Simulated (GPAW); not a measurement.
# A resonance of the As K edge of AlAs (F-43m) against bond length

The cell was scaled uniformly, with the atoms at fixed fractional places, and the As K spectrum of atom 1 (4 Al at 2.45 Å (tetrahedral, site symmetry -43m) at V × 1) was computed each time (GPAW, PBE, full core hole (charged cell), 8-atom cell with 5.7 Å between holes, 4×4×4 k points, dipole transitions, Gaussian full width 2.14 eV up to 4 eV, rising linearly to 3.5 eV at 25 eV). One of the maxima over 12 eV that can be followed through the series is drawn at random; its energy counts from each run's own zero, the lowest empty level, and is refined by a parabola through three grid points.

| volume | nearest distance R (Å) | maximum (eV) |
| --- | --- | --- |
| V × 0.94 | 2.401 | 13.37 |
| V × 0.97 | 2.426 | 13.06 |
| V × 1 | 2.451 | 12.79 |
| V × 1.03 | 2.475 | ? |
| V × 1.06 | 2.499 | 12.40 |

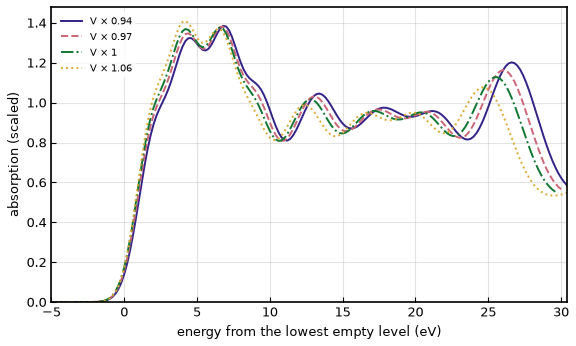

The spectra of the runs whose value is given.

**Question.** A scattering resonance should follow E = a + b/R². Fit this to the given rows and predict the maximum at V × 1.03.

With x = 1/R²: 0.17347, 0.16991, 0.16646 and 0.16013 Å⁻², mean 0.16749; the mean of E is 12.905 eV. Σ(x − x̄)(E − Ē) = 0.006991 and Σ(x − x̄)² = 9.685e-05, so b = 72.2 eV Å² and a = 12.905 − 72.2 × 0.16749 = 0.81 eV. The line passes the given rows within 0.04 eV. At R = 2.475 Å, x = 0.16325 and E = 12.60 eV. The run gives 12.58 eV: the interpolation misses by +0.02 eV, against a total move of 0.97 eV over the series. The offset a shouldn't be read as the rule's energy origin: the zero itself moves with volume. Over so small a range of R any smooth trend fits this form. The script folds with a Gaussian, whereas the core hole's own line is a Lorentzian, so the onset is too steep and the first peak too high. The holes are only 5.7 Å apart, so the shape is probably not converged with cell size; no larger cell was run here.

Wall times in the study that this comes from, which may hold more runs than are used here (GPAW, PBE, AlAs, cutoff 430 eV), all on 4 MPI ranks of Intel Xeon Platinum 8375C at 2.90GHz (Ice Lake), shared host:

| run | atoms | k-mesh | spectrum's k-mesh | empty bands | core hole | wall time |
| --- | --- | --- | --- | --- | --- | --- |
| SCF | 2 | 8×8×8 | – | – | – | 4.8 s |
| core-level spectrum | 8 | 3×3×3 | 4×4×4 | 111 | FCH | 24 s |
| core-level spectrum | 8 | 3×3×3 | 4×4×4 | 104 | FCH | 24 s |
| core-level spectrum | 8 | 3×3×3 | 4×4×4 | 108 | FCH | 23 s |
| core-level spectrum | 8 | 3×3×3 | 4×4×4 | 114 | FCH | 25 s |
| core-level spectrum | 8 | 3×3×3 | 4×4×4 | 117 | FCH | 26 s |

[Hosts, paths, dates, database ids (printed as entryN), source tags and the programs' standing remarks are cut or masked in the printed files.]

[Lists of maxima count a maximum above −3 eV only where it reaches 4 % of the highest in the window and stands out from its surroundings by 2 % of it (1.5 % where it reaches 55 %); shoulders and weaker maxima are passed over, and of the rest the first, up to two pre-edge ones and the few strongest are named.]
